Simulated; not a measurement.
# Phonon-limited resistivity of IrO2 (P4_2/mnm)

Question: is the lattice of IrO2 (P4_2/mnm) stable, and if so, what are its coupling constant and resistivity?

Main program and level: unnamed code; DFT PBE, scalar-relativistic, plane waves, PAW; PAW set soft_1.

## Step 1: The structure

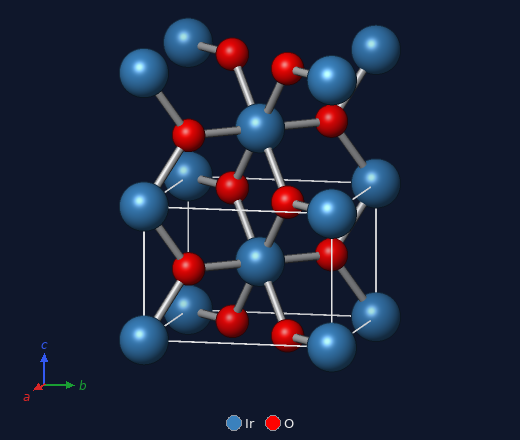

The starting structure, seen slightly off an axis (iridium blue, oxygen red). 1×1×2 cells are drawn. Some periodic images of atoms are drawn too.

## Step 2: Relaxation

The structure is brought to rest under this functional.

input.yaml

```yaml
crystal:
  lattice:
    - [4.5051, 0.0, 0.0]
    - [0.0, 4.5051, 0.0]
    - [0.0, 0.0, 3.1586]
  atoms:
    - { symbol: Ir, position: [0.0, 0.0, 0.0] }
    - { symbol: Ir, position: [0.5, 0.5, 0.5] }
    - { symbol: O, position: [0.3077, 0.3077, 0.0] }
    - { symbol: O, position: [0.1923, 0.8077, 0.5] }
    - { symbol: O, position: [0.6923, 0.6923, 0.0] }
    - { symbol: O, position: [0.8077, 0.1923, 0.5] }
kpoints:
  mp_grid: { grid: [6, 6, 8] }
hamiltonian:
  xc: pbe
  pseudopotentials: { kind: paw, paw: { folder: soft_1 } }
scf:
  occupations: { method: gaussian, width: 0.1 }
output:
  forces: true
  stress: true
  eigenvalues: true
relax:
  adjacent_minimum: "off"
  f_tol: 0.005
  max_steps: 80
  cell: { stress_tol: 0.05 }
```

Started as:

```bash
$ dft run input.yaml --threads 16 --pin off --max-ram 92160MiB --backend cuda --events-out ev --progress --plain --runs-dir out --max-vram 78GiB
```

Numbers of over 12 decimals in the logs are rounded to 6 here.

Log:

```text
Engine: dft, aarch64-unknown-linux-gnu
Pseudopotentials: kind: paw
Pseudopotential: Ir, paw, valence charge 17, recommended cutoff 420 eV (normal), soft_1/Ir.paw
Pseudopotential: O, paw, valence charge 6, recommended cutoff 420 eV (normal), soft_1/O.paw
Functional definition: PBE
  parameter kappa = 0.804
  parameter beta = 0.066725
  exchange = pbe_x(kappa = kappa, mu = beta*pi^2/3)
  correlation = pbe_c(beta = beta)
[...]
Crystal: 6 atoms, lattice volume = 64.107 Å³
Basis set: ecut = 420 eV, 1243 PW (Γ), exchange–correlation on 64×64×48 points (8 copies of the dense FFT grid, shifted against one another)
Bands: 35, of which v1, the nominal top of the filled ones, is band 29 counted from 1 (28 counted from 0)
Symmetry: 16 space group operations
Space group: P42/mnm (ITA 136), of the structure as read, at distance tolerance 4.0e-5 Å
k-points: 50 of 288
Non-local potential: Ir, projectors of the file, l = 0: 3, l = 1: 2, l = 2: 2, l = 3: 1
Non-local potential: O, projectors of the file, l = 0: 2, l = 1: 2, l = 2: 1
PAW form: soft (Blöchl's): semilocal exchange-correlation on the pseudo side does not see the compensation charge
PAW one-centre angular grid: Ir, 590 points (default); XC on 64 Gauss nodes
PAW one-centre angular grid: O, 110 points (default); XC on 64 Gauss nodes
Initial density: superposition of atomic densities (chi_scale 0.1, normalization cell, long waves kept (reshape's long-wave potential 0.00 eV rms))
Initial wavefunctions: pseudopotential atomic-orbital guess
[...]
Functional: x = pbe(κ = 0.804, μ = 0.219515), c = pbe(β = 0.066725)
SCF iter   1: F=—  HF=-26138.460743 eV  |F-HF|=—  |Δ(HF+E_count)|=         —  Δρ=9.15e-2  dr2=1.90e0  ethr=3.10e-3  ⟨swp⟩=5.2  Hψ=6504  notcnv=0
preconditioner: auto → Kerker (q_TF=auto, 2.683 Å⁻¹)  [metal: Δε(μ)=0.036 eV  Ē_g=10.889 eV  σ=0.100 eV  W_gap=0.20  n_scr=18 (ndim 8)  ℏωp=30.1 eV  f_vac=0.000  D(μ)=2.66/eV (n_scr^D=18)]
SCF iter   2: F=—  HF=-26138.317268 eV  |F-HF|=—  |Δ(HF+E_count)|=   1.43e-1  Δρ=5.03e-2  dr2=6.04e-1  ethr=3.10e-3  ⟨swp⟩=2.0  Hψ=2381  notcnv=0  defer=6
[...]
SCF iter   8: F=-26138.301373 eV  HF=-26138.301373 eV  |F-HF|=6.10e-8  |Δ(HF+E_count)|=   1.63e-6  Δρ=1.03e-5  dr2=4.16e-8  ethr=1.72e-10  ⟨swp⟩=8.2  Hψ=8629  notcnv=0
SCF 1 converged in 8 iterations: F = -26138.301373 eV  dr2 = 4.16e-8
  greatest PAW one-centre occupation: 1.000 electrons in one spin orbital (limit 2), on the Ir atom at site 1 (counted from 0), in its partial waves of l = 0
relax step   1: F+E_penalty+E_count = -26138.30137289 eV  Δ(F+E_penalty+E_count) = +0.000e0 eV  max|allowed force component| = 6.653e-2 eV/Å  Δτ_max = 0.0000 Å  P = +4.997 GPa  Ω = 64.107 Å³  (8 SCF iters, dr2 threshold 1.00e-7 eV, accepted)
[...]
Crystal: 6 atoms, lattice volume = 65.133 Å³
Basis set: ecut = 420 eV, 1251 PW (Γ), exchange–correlation on 64×64×48 points (8 copies of the dense FFT grid, shifted against one another)
[...]
iter 1 solved again at ethr=7.05e-6 eV; its pass at ethr=3.10e-3 eV (dr2=4.09e-3 eV) is discarded
SCF iter   1: F=—  HF=-26138.316941 eV  |F-HF|=—  |Δ(HF+E_count)|=         —  Δρ=3.21e-3  dr2=4.33e-3  ethr=7.05e-6  ⟨swp⟩=2.0  Hψ=7738  notcnv=0
preconditioner: auto → LDOS  [metal: Δε(μ)=0.037 eV  Ē_g=10.901 eV  σ=0.100 eV  W_gap=0.20  n_scr=18 (ndim 8)  ℏωp=29.8 eV  f_vac=0.033  D(μ)=2.83/eV (n_scr^D=30)  β→1.0]
SCF iter   2: F=—  HF=-26138.316425 eV  |F-HF|=—  |Δ(HF+E_count)|=   5.16e-4  Δρ=1.83e-3  dr2=9.53e-4  ethr=7.05e-6  ⟨swp⟩=2.0  Hψ=2805  notcnv=0
[...]
SCF iter   5: F=-26138.316146 eV  HF=-26138.316146 eV  |F-HF|=4.95e-8  |Δ(HF+E_count)|=   4.35e-7  Δρ=2.16e-5  dr2=1.29e-7  ethr=1.03e-9  ⟨swp⟩=5.1  Hψ=9107  notcnv=0
SCF 2 converged in 5 iterations: F = -26138.316146 eV  dr2 = 1.29e-7
relax step   2: F+E_penalty+E_count = -26138.31614588 eV  Δ(F+E_penalty+E_count) = -1.477e-2 eV  max|allowed force component| = 1.673e-2 eV/Å  Δτ_max = 0.0047 Å  P = +0.187 GPa  Ω = 65.133 Å³  energy of the carried Pulay correction = -2.938e-3 eV  (5 SCF iters, dr2 threshold 6.00e-7 eV, accepted)
[...]
Crystal: 6 atoms, lattice volume = 65.210 Å³
[...]
iter 1 solved again at ethr=3.51e-8 eV; its pass at ethr=3.10e-3 eV (dr2=2.04e-5 eV) is discarded
[...]
SCF 3 converged in 4 iterations: F = -26138.316140 eV  dr2 = 2.68e-8
relax step   3: F+E_penalty+E_count = -26138.31614024 eV  Δ(F+E_penalty+E_count) = +5.637e-6 eV  max|allowed force component| = 9.424e-3 eV/Å  Δτ_max = 0.0006 Å  P = -0.028 GPa  Ω = 65.210 Å³  energy of the carried Pulay correction = -3.158e-3 eV  (4 SCF iters, dr2 threshold 4.67e-7 eV, accepted)
[...]
relax step   4: F+E_penalty+E_count = -26138.31616896 eV  Δ(F+E_penalty+E_count) = -2.872e-5 eV  max|allowed force component| = 2.258e-3 eV/Å  Δτ_max = 0.0006 Å  P = -0.004 GPa  Ω = 65.205 Å³  energy of the carried Pulay correction = -3.143e-3 eV  (4 SCF iters, dr2 threshold 5.55e-9 eV, accepted)
[...]
relax step   5: F+E_penalty+E_count = -26138.31962361 eV  Δ(F+E_penalty+E_count) = -3.455e-3 eV  max|allowed force component| = 2.396e-3 eV/Å  Δτ_max = 0.0000 Å  P = +0.092 GPa  Ω = 65.205 Å³  stress off target by 1.19e-1 GPa  SCF on the basis re-selected at this cell (its energy is not comparable with the rows above)  (6 SCF iters)
[...]
relax step   6: F+E_penalty+E_count = -26138.31957065 eV  Δ(F+E_penalty+E_count) = +5.296e-5 eV  max|allowed force component| = 1.901e-5 eV/Å  Δτ_max = 0.0001 Å  P = +0.003 GPa  Ω = 65.226 Å³  energy of the carried Pulay correction = -5.975e-5 eV  (3 SCF iters, dr2 threshold 3.53e-8 eV, accepted)
[...]
SCF 7 converged in 4 iterations: F = -26138.319617 eV  dr2 = 3.67e-11
  greatest PAW one-centre occupation: 1.000 electrons in one spin orbital (limit 2), on the Ir atom at site 0 (counted from 0), in its partial waves of l = 0
relax step   7: F+E_penalty+E_count = -26138.31961730 eV  Δ(F+E_penalty+E_count) = -4.665e-5 eV  max|allowed force component| = 1.313e-5 eV/Å  Δτ_max = 0.0000 Å  P = +0.004 GPa  Ω = 65.226 Å³  stress off target by 4.36e-3 GPa  SCF on the basis re-selected at this cell (its energy is not comparable with the rows above)  (4 SCF iters)
basis re-selected at this cell: Δ(F+E_penalty+E_count) = -4.665e-5 eV, ΔP = +0.000 GPa vs the last step (what re-selecting the basis moved, of the pressure what is left beyond the Pulay correction that the steps carried, after the strain that the cell walked since its last selection, with what the two solves' SCF thresholds leave and, on support functions, any second-order correction that the steps lacked; it is no m [...]
SCF converged after 4 iterations
Free energy (F): -26138.319617 eV
Harris-Foulkes:  -26138.319617 eV  (|F-HF|=7.28e-12)
Internal energy: -26138.305359 eV  (E = F + TS)
E sigma→0 (E₀):  -26138.312488 eV
Entropy (-TS):   -0.014258 eV (-2.376 meV/atom)
Fermi energy:    13.999769 eV
--- Per-component energies (eV) ---
  E_band       = -479.018595
  E_kinetic    = 1745.273183
  E_local      = -4564.751892  (includes V_loc(G=0)·N_el)
  E_nonlocal   = 591.304397
  E_hartree    = 1675.652405
  E_xc         = -740.560396
  E_vxc        = -870.545400  (∫ρ·V_xc dr)
  E_paw        = -19179.637913  (= ΣΔE_a)
  E_vpaw       = -731.607849  (= ΣTr[D̂ρ^β])
  E_aug_tail   = 0.004138  (compensation charges beyond the density's cutoff)
  E_ewald      = -5665.589282
  E_smearing   = -0.014258  (= −TS)
  E_closure    = 0.000000  (closes the sum)
  Σ components = -26138.319617   (vs F -26138.319617, Δ=0.00e0)
--- Forces (eV/Å), atoms counted from 1 ---
  atom   1  Ir    -0.00000000     0.00000000     0.00000000
  atom   2  Ir    -0.00000000     0.00000000     0.00000000
  atom   3  O      0.00001313     0.00001313     0.00000000
  atom   4  O     -0.00001313     0.00001313     0.00000000
  atom   5  O     -0.00001313    -0.00001313     0.00000000
  atom   6  O      0.00001313    -0.00001313     0.00000000
  max |Σ_I F_I| component: 6.94e-18 eV/Å
--- Stress (GPa, compression-positive) ---
        0.003465       0.000000       0.000000
        0.000000       0.003465       0.000000
        0.000000       0.000000       0.004356
  P = ⅓ Tr σ = 0.0038 GPa (0.038 kbar)
--- Band table (eV; the first three rows and the last of 50) ---
  k-point 0: bands = [... 25 lower, 11.6715, 11.7193, 11.7773, 11.8793, 14.7494, 15.2306, 18.1180, 18.1180, ... 2 higher]
  k-point 1: bands = [... 25 lower, 12.0086, 12.0215, 12.4587, 12.4587, 15.0746, 15.1068, 17.7194, 17.7194, ... 2 higher]
  k-point 2: bands = [... 25 lower, 12.1706, 12.4244, 13.3437, 13.3437, 14.6422, 15.8460, 17.0017, 17.0017, ... 2 higher]
  k-point 49: bands = [... 25 lower, 12.2588, 12.8306, 12.8306, 13.5617, 13.5617, 16.2172, 16.2172, 17.1923, ... 2 higher]
--- Relaxed structure (5 steps of the walk, 5 accepted, 2 SCFs on fresh bases) ---
  F+E_penalty+E_count = -26138.31961730 eV   max|allowed force component| = 1.313e-5 eV/Å   (the final SCF, on the basis selected at the relaxed cell)
  cell:  # Å, volume = 65.2262 Å³
    - [4.529025, 0, 0.0]
    - [0, 4.529025, 0.0]
    - [0.0, 0.0, 3.179892]
  atoms:
    - { symbol: Ir, position: [0, 0, 0.0] }
    - { symbol: Ir, position: [0.500000, 0.500000, 0.500000] }
    - { symbol: O, position: [0.308427, 0.308427, 0.0] }
    - { symbol: O, position: [0.191573, 0.808427, 0.500000] }
    - { symbol: O, position: [0.691573, 0.691573, 0.0] }
    - { symbol: O, position: [0.808427, 0.191573, 0.500000] }
```

Run time: 5.5 s. Hardware: 1 × NVIDIA GB200 with 16 threads of Arm Neoverse V2, shared host; peak memory 1.1 GiB.

This run has no spin polarisation, although Ir can carry a moment.

The steps of the relaxation:

```tsv
step	energy less that of the first step (eV)	largest force component (eV/Å)	pressure (GPa)	volume (Å³)
1	0.0000	0.0665	5.00	64.11
2	-0.0148	0.0167	0.19	65.13
3	-0.0148	0.0094	-0.03	65.21
4	-0.0148	0.0023	0.00	65.21
5	-0.0183	0.0024	0.09	65.21
6	-0.0182	0.0000	0.00	65.23
7*	-0.0182	0.0000	0.00	65.23
```

Relaxation steps marked * repeat the geometry before them on a plane-wave basis chosen anew for their cell, so energy and pressure can jump there. The log counts 2 steps on a newly chosen plane-wave basis, not all of them marked here; energy and pressure can jump at such steps.

The run keeps the 16 symmetry operations that it works with, so distortions that break them were not tested.

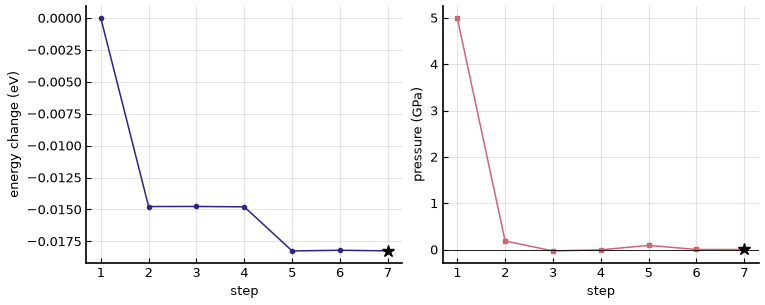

Energy and pressure along the relaxation. Stars mark steps on a basis chosen anew.

```tsv
conventional cell, symmetrised	before	after	change
a (Å)	4.505	4.529	+0.5 %
b (Å)	4.505	4.529	+0.5 %
c (Å)	3.159	3.180	+0.7 %
volume (Å³/atom)	10.68	10.87	+1.7 %
```

The relaxed structure:

```xyz
6
Lattice="4.5290 0.0000 0.0000 0.0000 4.5290 0.0000 0.0000 0.0000 3.1799" Properties=species:S:1:pos:R:3 pbc="T T T"
Ir    0.0000    0.0000    0.0000
Ir    2.2645    2.2645    1.5899
O     1.3969    1.3969    0.0000
O     0.8676    3.6614    1.5899
O     3.1322    3.1322    0.0000
O     3.6614    0.8676    1.5899
```

Numbers from this step:

| Quantity | Value |
| --- | --- |
| pressure | 0.003762 GPa |
| volume per atom | 10.87 Å³/atom |
| metallic on mesh | yes |
| gap on the k-mesh | 0 eV |

The largest force is now 1.3e-5 eV/Å and the largest stress component 0.0044 GPa.

## Step 3: Tight relaxation

No force is left; the cell is relaxed once more with another smearing and tight thresholds.

input.yaml, the sections that differ from step 2:

```yaml
crystal:
  lattice:
    - [4.529025238, 0.0, 0.0]
    - [0.0, 4.529025238, 0.0]
    - [0.0, 0.0, 3.1798915573]
  atoms:
    - { symbol: Ir, position: [0.0, 0.0, 0.0] }
    - { symbol: Ir, position: [0.5, 0.5, 0.5] }
    - { symbol: O, position: [0.3084269455, 0.3084269455, 0.0] }
    - { symbol: O, position: [0.1915730545, 0.8084269455, 0.5] }
    - { symbol: O, position: [0.6915730545, 0.6915730545, 0.0] }
    - { symbol: O, position: [0.8084269455, 0.1915730545, 0.5] }
scf:
  occupations: { method: methfessel_paxton, width: 0.2 }
relax:
  adjacent_minimum: "off"
  f_tol: 0.001
  max_steps: 60
  cell: { stress_tol: 0.01 }
# kpoints, hamiltonian, output: as in step 2
```

Log:

```text
[the first part of the log is left out]
  E_closure    = -0.000000  (closes the sum)
  Σ components = -26138.311966   (vs F -26138.311966, Δ=0.00e0)
--- Forces (eV/Å), atoms counted from 1 ---
  atom   1  Ir    -0.00000000    -0.00000000     0.00000000
  atom   2  Ir     0.00000000    -0.00000000     0.00000000
  atom   3  O     -0.00019387    -0.00019387     0.00000000
  atom   4  O      0.00019387    -0.00019387     0.00000000
  atom   5  O      0.00019387     0.00019387     0.00000000
[...]
--- Relaxed structure (2 steps of the walk, 2 accepted, 1 SCFs on fresh bases) ---
[...]
cell:  # Å, volume = 65.2172 Å³
    - [4.528609, 0, 0.0]
    - [0, 4.528609, 0.0]
    - [0.0, 0.0, 3.180039]
  atoms:
    - { symbol: Ir, position: [0, 0.0, 0.0] }
    - { symbol: Ir, position: [0.500000, 0.500000, 0.500000] }
    - { symbol: O, position: [0.308440, 0.308440, 0.0] }
    - { symbol: O, position: [0.191560, 0.808440, 0.500000] }
    - { symbol: O, position: [0.691560, 0.691560, 0.0] }
    - { symbol: O, position: [0.808440, 0.191560, 0.500000] }
[key lines of the parts left out:]
P = ⅓ Tr σ = -0.0032 GPa (-0.032 kbar)
```

Wall time 3.2 s (1 × NVIDIA GB200 with 16 threads); peak memory 1.1 GiB.

Little changed from the start: no atom moved by 0.005 Å and no cell edge by 0.1 %.

Numbers from this step:

- pressure: -0.003202 GPa

The largest force is now 1.9e-4 eV/Å and the largest stress component 0.0074 GPa, small enough for phonons.

[end of part 1 of 2]

[Logs are printed without paths, hosts, clocks, repeated set-up lines and the standing remarks that a program may print on its own settings, such as how far it seeks lower states.]

[Hosts, paths, dates, database ids (printed as entryN), source tags and the programs' standing remarks are cut or masked in the printed files.]
